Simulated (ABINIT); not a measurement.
System: InP, space group F-43m.

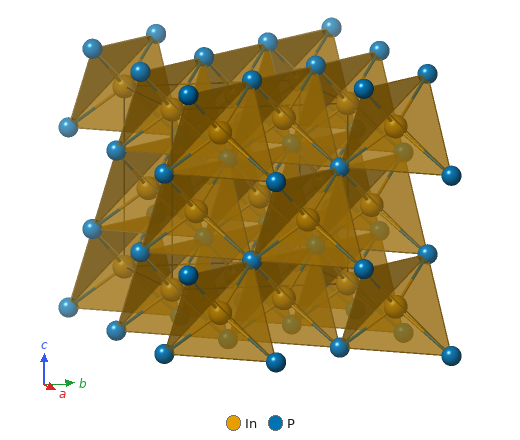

The structure (indium orange, phosphorus blue). 2×1×1 conventional cells are drawn. Some periodic images of atoms are drawn too.

```xyz
2
Lattice="-2.9115 0.0000 2.9115 0.0000 2.9115 2.9115 -2.9115 2.9115 0.0000" Properties=species:S:1:pos:R:3 pbc="T T T"
In    0.0000    0.0000    0.0000
P    -1.4557    1.4557    1.4557
```

Computed with ABINIT 10.8.3: DFT LDA, scalar-relativistic, plane waves, PseudoDojo norm-conserving pseudopotentials. Run with cutoff 31 Ha, 8×8×8 k-mesh, nonlocal form Legendre, fixed occupations, acoustic sum rule “1”, chneut 1.

The database entry behind the starting cell differs from later determinations by our own check (0.1 to 0.3 % short, probably kX units), so it need not match the best structure at ambient conditions.

**Question.** Predict the static dielectric tensor (ions relaxed, fixed cell).

Cubic symmetry reduces a second-rank tensor to one number. Polar modes add to the electronic screening, so the static value lies above ε∞ (11.53 on average), here by 2.67. The static dielectric tensor (ions relaxed, fixed cell) is isotropic, 14.21.

Static dielectric tensor (ions relaxed, fixed cell):

```
14.21  0.00  0.00
 0.00 14.21  0.00
 0.00  0.00 14.21
```

Wall times in the study that this comes from, which may hold more runs than are used here (ABINIT, LDA, InP, 2 atoms, k-mesh 8×8×8, cutoff 31 Ha), on shared hosts:

| run | hardware | wall time |
| --- | --- | --- |
| single point | 4 MPI ranks of Arm Neoverse V1 | 33 s |
| zone-centre linear response | 4 MPI ranks of Arm Neoverse V1 | 67 min |
| zone-centre analysis | 1 thread of Arm Neoverse V1 | 0.78 s |

Each time is that of one step. Some steps read the files of earlier runs, which need not all be listed here.

[Host names and launcher messages were left out of these logs when they were recorded.]

[Logs are printed without paths, hosts, clocks, repeated set-up lines and the standing remarks that a program may print on its own settings, such as how far it seeks lower states.]

[Hosts, paths, dates, database ids (printed as entryN), source tags and the programs' standing remarks are cut or masked in the printed files.]
